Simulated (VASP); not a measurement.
# Which native defect does GePd form most easily?, part 5 of 7

Which native defect is cheapest in GePd, and how does that change with the growth condition? The start is a cell from a database of measured crystal structures.

VASP 6.6.1, plane waves and PAW; the level of theory is named at each step.

So far, formation energy of the neutral defect (eV): step 7 (energies of this defect, 31 atoms, defect vacancy, element …) 1.71.

### 8. The defect cell, 31 atoms, defect Ge vacancy

This step: PBEsol; plane waves and PAW (Pd, Ge) (VASP 6.6.1).

System of this step: Ge15Pd16. The cell holds 31 atoms: 16 Pd and 15 Ge. Its edges and angles: a = 9.170 Å, b = 9.170 Å, c = 9.170 Å, α = 102.6°, β = 134.4°, γ = 94.8°. It derives from GePd. Nearest the centre at fractional (0.835, 0.617, 0.532): Pd15 at 2.48 Å, Pd7 at 2.53 Å, Pd5 at 2.53 Å, Pd9 at 2.60 Å, Pd11 at 2.60 Å, Pd2 at 2.64 Å, Ge23 at 2.95 Å, Ge21 at 2.95 Å.

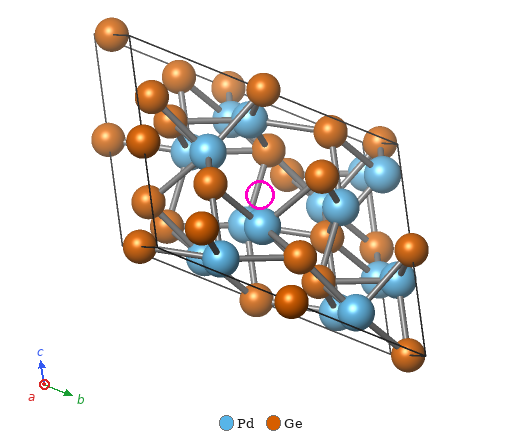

The cell of this step (palladium blue, germanium orange). A ring marks the centre wherever it is empty. Bonds to atoms that aren't drawn are left out. Some periodic images of atoms are drawn too.

Input file INCAR:

```
SYSTEM = Ge15Pd16
PREC = Normal
ENCUT = 300
EDIFF = 1E-05
NELM = 120
ISMEAR = 1
SIGMA = 0.2
LREAL = Auto
ALGO = Fast
GGA = PS
LORBIT = 11
LWAVE = .FALSE.
LCHARG = .TRUE.
KPAR = 4
NCORE = 2
IBRION = 2
NSW = 50
ISIF = 2
EDIFFG = -0.03
POTIM = 0.4
MAXMIX = 40
ISYM = 2
```

Input file POSCAR:

```
Ge15Pd16
1.0
   -5.7353034346      3.5540955069      6.2095534371
    5.7353034346     -3.5540955069      6.2095534371
    5.7353034346      3.5540955069     -6.2095534371
Pd Ge
16 15
Direct
    0.5302658300      0.4027106600      0.6224448300
    0.0302658300      0.9027106600      0.6224448300
    0.0302658300      0.4027106600      0.1224448300
    0.5302658300      0.9027106600      0.1224448300
    0.4697341700      0.5972893400      0.3775551700
    0.9697341700      0.0972893400      0.3775551700
    0.9697341700      0.5972893400      0.8775551700
    0.4697341700      0.0972893400      0.8775551700
    0.5302658300      0.4078209900      0.1275551700
    0.0302658300      0.9078209900      0.1275551700
    0.0302658300      0.4078209900      0.6275551700
    0.5302658300      0.9078209900      0.6275551700
    0.4697341700      0.5921790100      0.8724448300
    0.9697341700      0.0921790100      0.8724448300
    0.9697341700      0.5921790100      0.3724448300
    0.4697341700      0.0921790100      0.3724448300
    0.3348414800      0.1170934000      0.5322519200
    0.3348414800      0.6170934000      0.0322519200
    0.8348414800      0.1170934000      0.0322519200
    0.1651585200      0.3829066000      0.4677480800
    0.6651585200      0.8829066000      0.4677480800
    0.6651585200      0.3829066000      0.9677480800
    0.1651585200      0.8829066000      0.9677480800
    0.3348414800      0.3025895600      0.2177480800
    0.8348414800      0.8025895600      0.2177480800
    0.8348414800      0.3025895600      0.7177480800
    0.3348414800      0.8025895600      0.7177480800
    0.6651585200      0.6974104400      0.7822519200
    0.1651585200      0.1974104400      0.7822519200
    0.1651585200      0.6974104400      0.2822519200
    0.6651585200      0.1974104400      0.2822519200
```

Input file KPOINTS:

```
Automatic mesh
0
Gamma
4 4 4
0 0 0
```

The projector-augmented-wave data sets are Pd and Ge (PBE family, release 64).

Launch:

```console
mpirun -np 8 vasp_std
```

What it wrote:

```text
[... set-up lines as in an earlier step ...]
 entering main loop
       N       E                     dE             d eps       ncg     rms          rms(c)
DAV:   1     0.877327389120E+03    0.87733E+03   -0.73491E+04  6336   0.985E+02
DAV:   2    -0.134023306301E+03   -0.10114E+04   -0.96319E+03  6912   0.247E+02
DAV:   3    -0.189372848788E+03   -0.55350E+02   -0.53596E+02  7328   0.523E+01
DAV:   4    -0.190735525801E+03   -0.13627E+01   -0.13506E+01  7328   0.804E+00
DAV:   5    -0.190778203527E+03   -0.42678E-01   -0.42602E-01  7976   0.131E+00    0.319E+01
RMM:   6    -0.185127471401E+03    0.56507E+01   -0.40903E+01  6336   0.176E+01    0.143E+01
RMM:   7    -0.184054275244E+03    0.10732E+01   -0.44660E+00  6336   0.596E+00    0.790E+00
RMM:   8    -0.183848950801E+03    0.20532E+00   -0.77094E-01  6336   0.191E+00    0.184E+00
RMM:   9    -0.183824691003E+03    0.24260E-01   -0.21838E-01  6338   0.109E+00    0.623E-01
RMM:  10    -0.183826548495E+03   -0.18575E-02   -0.67719E-02  6650   0.490E-01    0.345E-01
RMM:  11    -0.183826809085E+03   -0.26059E-03   -0.14272E-02  6371   0.279E-01    0.167E-01
RMM:  12    -0.183827042144E+03   -0.23306E-03   -0.66971E-03  6545   0.154E-01    0.515E-02
RMM:  13    -0.183827168537E+03   -0.12639E-03   -0.17205E-03  7161   0.739E-02    0.417E-02
RMM:  14    -0.183827163399E+03    0.51375E-05   -0.30251E-04  6354   0.363E-02    0.212E-02
RMM:  15    -0.183827167088E+03   -0.36886E-05   -0.11014E-04  5919   0.189E-02    0.118E-02
RMM:  16    -0.183827166533E+03    0.55461E-06   -0.17156E-05  3777   0.921E-03
   1 F= -.18382717E+03 E0= -.18382734E+03  d E =-.183827E+03
 curvature:   0.00 expect dE= 0.000E+00 dE for cont linesearch  0.000E+00
 trial: gam= 0.00000 g(F)=  0.110E+00 g(S)=  0.000E+00 ort = 0.000E+00 (trialstep = 0.100E+01)
 search vector abs. value=  0.110E+00
 bond charge predicted
       N       E                     dE             d eps       ncg     rms          rms(c)
DAV:   1    -0.183906049077E+03   -0.78882E-01   -0.56758E+00  6704   0.554E+00    0.508E-01
RMM:   2    -0.183915426133E+03   -0.93771E-02   -0.11697E-01  6336   0.930E-01    0.313E-01
RMM:   3    -0.183916866096E+03   -0.14400E-02   -0.20592E-02  6431   0.394E-01    0.197E-01
RMM:   4    -0.183916999753E+03   -0.13366E-03   -0.46247E-03  6574   0.177E-01    0.133E-01
RMM:   5    -0.183916891272E+03    0.10848E-03   -0.11666E-03  6364   0.921E-02    0.377E-02
RMM:   6    -0.183916890577E+03    0.69489E-06   -0.34634E-04  6639   0.447E-02    0.147E-02
RMM:   7    -0.183916896431E+03   -0.58537E-05   -0.90365E-05  6293   0.199E-02
   2 F= -.18391690E+03 E0= -.18391668E+03  d E =-.897299E-01
[... from here on, the cycles between the ionic steps are left out ...]
   3 F= -.18397049E+03 E0= -.18396968E+03  d E =-.143324E+00
   4 F= -.18397134E+03 E0= -.18397045E+03  d E =-.144172E+00
   5 F= -.18398874E+03 E0= -.18398762E+03  d E =-.174033E-01
   6 F= -.18399517E+03 E0= -.18399380E+03  d E =-.238326E-01
   7 F= -.18400225E+03 E0= -.18400073E+03  d E =-.707809E-02
   8 F= -.18400753E+03 E0= -.18400571E+03  d E =-.123551E-01
   9 F= -.18400765E+03 E0= -.18400589E+03  d E =-.124752E-01
  10 F= -.18400767E+03 E0= -.18400589E+03  d E =-.124999E-01
  11 F= -.18401081E+03 E0= -.18400896E+03  d E =-.313717E-02
  12 F= -.18401104E+03 E0= -.18400916E+03  d E =-.336436E-02
  13 F= -.18401102E+03 E0= -.18400915E+03  d E =-.334735E-02
  14 F= -.18401103E+03 E0= -.18400916E+03  d E =-.335676E-02
 curvature:  -0.12 expect dE=-0.571E-04 dE for cont linesearch -0.102E-06
 trial: gam= 0.14361 g(F)=  0.476E-03 g(S)=  0.000E+00 ort = 0.554E-04 (trialstep = 0.233E+01)
 search vector abs. value=  0.566E-03
 bond charge predicted
       N       E                     dE             d eps       ncg     rms          rms(c)
DAV:   1    -0.184011319731E+03   -0.29321E-03   -0.38543E-01  6376   0.143E+00    0.642E-02
RMM:   2    -0.184011743379E+03   -0.42365E-03   -0.46226E-03  6336   0.211E-01    0.343E-02
RMM:   3    -0.184011807825E+03   -0.64446E-04   -0.76185E-04  6388   0.817E-02    0.256E-02
RMM:   4    -0.184011812382E+03   -0.45568E-05   -0.15319E-04  6472   0.336E-02    0.193E-02
RMM:   5    -0.184011813836E+03   -0.14539E-05   -0.70999E-05  6130   0.224E-02
  15 F= -.18401181E+03 E0= -.18400991E+03  d E =-.786339E-03
 trial-energy change:   -0.000786  1 .order   -0.000661   -0.001129   -0.000192
 step:   2.5846(harm=  2.8105)  dis= 0.00336  next Energy=  -184.011824 (dE=-0.797E-03)
 reached required accuracy - stopping structural energy minimisation
```

Run time: 9 min. Hardware: 8 MPI ranks of Intel Xeon 6975P-C (Granite Rapids), shared host; peak memory 3 GiB.

Parts of OUTCAR (step 8):

```text
   k-points           NKPTS =     24   k-points in BZ     NKDIM =     24   number of bands    NBANDS=    132

   NELECT =     220.0000    total number of electrons

 E-fermi :   7.6954

 k-point     1 :       0.0000    0.0000    0.0000
  band No.  band energies     occupation
    ...
    105       6.3243      2.00000
    106       6.5176      2.00000
    107       6.7668      2.00000
    108       6.9958      2.00001
    109       7.1940      2.00225
    110       7.7842      0.32415
    111       8.3861     -0.00001
    112       8.3990     -0.00001
    113       8.4080     -0.00001
    114       8.4519     -0.00000
    ...

  Total       -6.6565097     -8.7656857     -3.4458842      0.0000000      0.0000000      0.0988715
  in kB      -21.0645069    -27.7389885    -10.9044912      0.0000000      0.0000000      0.3128784
  external PRESSURE =     -19.9026622 kB  Pullay stress =       0.0000000 kB

 POSITION                                       TOTAL-FORCE (eV/Angst)
 -----------------------------------------------------------------------------------
      2.83499      2.66557      1.93048        -0.003193      0.000000     -0.007462
      8.61257     -0.88852      1.95150        -0.002679     -0.000000      0.006045
      2.79678     -0.88852      1.90632        -0.004412     -0.000000      0.001921
      2.87363     -0.88852      8.16971        -0.003159     -0.000000     -0.004016
      2.92856      0.91528      4.27623         0.001654      0.000821      0.003894
     -2.84991      4.43352      4.29936         0.006060      0.002994      0.002560
      2.92856      4.41586      4.27623         0.001654     -0.000821      0.003894
      2.88539      4.45172     -1.91020         0.006060     -0.002994      0.002560
      0.05377      0.86869      5.03318         0.006042      0.008852     -0.007979
      5.75095     -2.64302      5.02519         0.000090      0.007742     -0.001736
      5.78907      0.90835     -1.17638         0.006042     -0.008852     -0.007979
      5.75095      0.86597      5.02519         0.000090     -0.007742     -0.001736
      5.73808      2.66557      1.17811        -0.001496     -0.000000      0.015606
     -0.03836      6.21967      1.18645        -0.004681     -0.000000     -0.006740
      0.00016      2.66557      7.38303         0.008391     -0.000000      0.006175
     -0.08382      2.66557      1.17387         0.005492     -0.000000      0.001552
      1.80455      2.66557     -0.46926        -0.000290      0.000000      0.005997
      1.83045     -0.88852      5.68151         0.001668      0.000000     -0.013432
     -3.96051      2.66557      5.71203        -0.011146      0.000000     -0.003953
      3.95281      0.87301      0.49504         0.008727      0.004840      0.004841
      3.83957      0.93565      6.65822         0.005612     -0.012548      0.002988
      3.95281      4.45814      0.49504         0.008727     -0.004840      0.004841
      9.57488      0.84139      0.44867         0.005612      0.012548      0.002988
      1.05347      0.90964      2.64077        -0.001418     -0.003510      0.004577
[...]
-----------------------------------------------------------------------------------
    total drift:                               -0.002062      0.000083     -0.028594

  FREE ENERGIE OF THE ION-ELECTRON SYSTEM (eV)
  ---------------------------------------------------
  free  energy   TOTEN  =      -184.0118138356 eV

  energy  without entropy=     -184.0061158640  energy(sigma->0) =     -184.00991451

[... 8 parts as in an earlier step ...]

[... 9 further parts left out ...]
```

Step by step:

```
step  energy less that of the first step (eV)  largest force (eV/Å)
   1                                   0.0000                0.7046
   2                                  -0.0897                0.4842
   3                                  -0.1433                0.1943
   4                                  -0.1442                0.1944
   5                                  -0.1616                0.1153
   6                                  -0.1680                0.1370
   7                                  -0.1751                0.0834
   8                                  -0.1804                0.1149
   9                                  -0.1805                0.1071
  10                                  -0.1805                0.1113
  11                                  -0.1836                0.0416
  12                                  -0.1839                0.0357
  13                                  -0.1839                0.0441
  14                                  -0.1839                0.0409
  15                                  -0.1846                0.0157
```

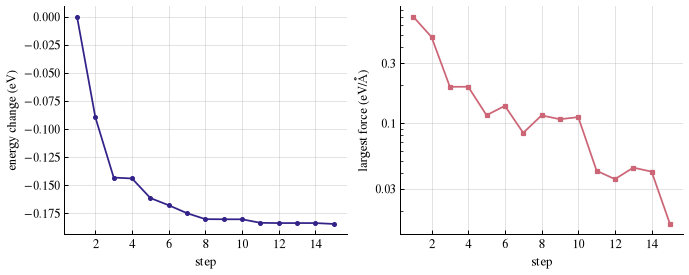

Energy and largest force along the relaxation.

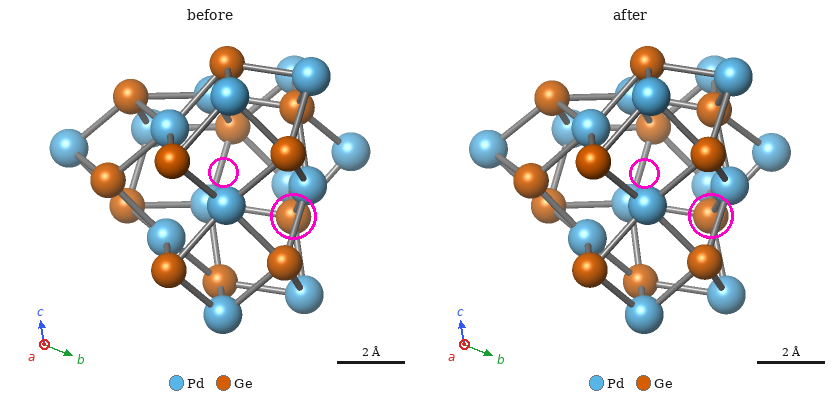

Before and after: the atoms that start within 5 Å of the centre. Ge21, which moves most, is ringed if it is among them. A ring with no atom in it marks the empty centre.

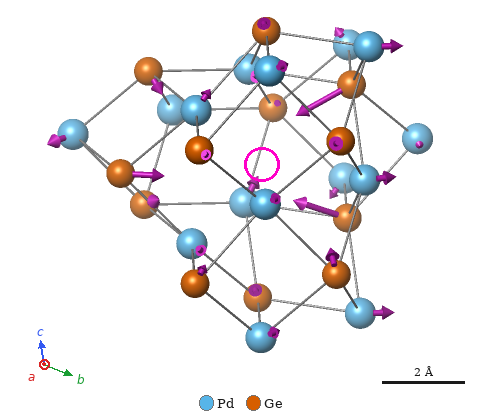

Displacements in the relaxation near the centre, exaggerated; the longest in the cell stands for 0.11 Å. A ring marks the centre wherever it is empty.

The atoms that moved most (Å):

```
atom      dx      dy      dz  length
Ge21  -0.092   0.047  -0.050   0.115
Ge23  -0.092  -0.047  -0.050   0.115
Ge31   0.042   0.000   0.057   0.071
Pd16  -0.055   0.000  -0.003   0.055
Ge25   0.026   0.024  -0.035   0.049
Ge27   0.026  -0.024  -0.035   0.049
 Pd4   0.035   0.000   0.032   0.048
 Pd3  -0.042   0.000  -0.022   0.047
```

The relaxed structure:

```cif
data_structure
_symmetry_space_group_name_H-M 'P 1'
_symmetry_Int_Tables_number 1
_cell_length_a 9.1697
_cell_length_b 9.1697
_cell_length_c 9.1697
_cell_angle_alpha 102.568
_cell_angle_beta 134.391
_cell_angle_gamma 94.753
_cell_volume 506.30
loop_
_atom_site_label
_atom_site_type_symbol
_atom_site_fract_x
_atom_site_fract_y
_atom_site_fract_z
_atom_site_occupancy
Pd1 Pd 0.53044 0.40260 0.62215 1
Pd2 Pd 0.03214 0.90798 0.62584 1
Pd3 Pd 0.02850 0.39732 0.11882 1
Pd4 Pd 0.53283 0.90835 0.12552 1
Pd5 Pd 0.47309 0.59964 0.38407 1
Pd6 Pd 0.96991 0.09774 0.37527 1
Pd7 Pd 0.96556 0.59964 0.87655 1
Pd8 Pd 0.47247 0.09774 0.87783 1
Pd9 Pd 0.52749 0.40996 0.12690 1
Pd10 Pd 0.03281 0.90600 0.12954 1
Pd11 Pd 0.03307 0.40996 0.63248 1
Pd12 Pd 0.52646 0.90600 0.62319 1
Pd13 Pd 0.46986 0.59510 0.87524 1
Pd14 Pd 0.97053 0.09219 0.87166 1
Pd15 Pd 0.96949 0.59450 0.37501 1
Pd16 Pd 0.46952 0.08721 0.36769 1
Ge17 Ge 0.33721 0.11953 0.53232 1
Ge18 Ge 0.33248 0.61706 0.03458 1
Ge19 Ge 0.83494 0.11466 0.02973 1
Ge20 Ge 0.16268 0.38446 0.46742 1
Ge21 Ge 0.66776 0.87086 0.46636 1
Ge22 Ge 0.66704 0.38446 0.97179 1
Ge23 Ge 0.15450 0.87086 0.95310 1
Ge24 Ge 0.34061 0.30448 0.21981 1
Ge25 Ge 0.83542 0.80205 0.22335 1
Ge26 Ge 0.83467 0.30448 0.71387 1
Ge27 Ge 0.32870 0.80205 0.71663 1
Ge28 Ge 0.66487 0.69796 0.78309 1
Ge29 Ge 0.16757 0.20054 0.78297 1
Ge30 Ge 0.16279 0.69186 0.27908 1
Ge31 Ge 0.66975 0.20566 0.28591 1
```

This step gave:

* electronic cycles: 109
* electrons: 220
* free energy (TOTEN): -184.0118 eV
* energy at zero smearing: -184.0099 eV
* Fermi energy: 7.695 eV

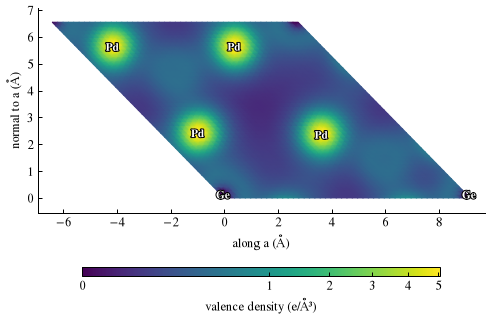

Valence density in the ac plane at fractional y = 0.617, through the centre, with atoms of Pd and Ge within 0.45 Å of it. It is the smooth field of the valence electrons, not physical close to the nuclei. The colour scale is stretched toward low values.

The run ended after 15 ionic steps, 0.185 eV below its first step, once the forces on the free atoms met EDIFFG = -0.03.

The 6 first neighbours (Pd) lie 2.56 Å from the site on average (2.48 to 2.64) in the perfect crystal and 2.56 Å on average after the relaxation (+0.0 %, spread from 2.46 to 2.68 Å).

### 9. Energies of this defect, 31 atoms, defect vacancy, element Ge

This step: point defect, PBEsol; plane waves and PAW (VASP 6.6.1).

Derived from the runs above.

This step gave:

```
formation energy of the neutral defect : 1.577 eV
```

Formation energy:

```
formation energy (eV)  largest move (Å)
                1.577            0.1148
```

The formation energy is the energy of the relaxed defect cell less that of the perfect cell, with each removed atom booked to its reference and each added atom taken from it.

References, in eV an atom: Ge -4.890 (crystal Fd-3m) and Pd -5.973 (crystal Fm-3m). They were run at the supercell's cutoff and functional, without U, and count each element from its own phase.

[end of part 5 of 7]

[Lines on the potential files, build, host, timing and source positions are cut from VASP's logs without a mark.]

[Logs are printed without paths, hosts, clocks, repeated set-up lines and the standing remarks that a program may print on its own settings, such as how far it seeks lower states.]

[Hosts, paths, dates, database ids (printed as entryN), source tags and the programs' standing remarks are cut or masked in the printed files.]

[Runs that stopped without an error message from VASP are left out.]

[In band tables of VASP the shares of atoms and orbitals are scaled to a sum of 1 inside the atoms' spheres.]
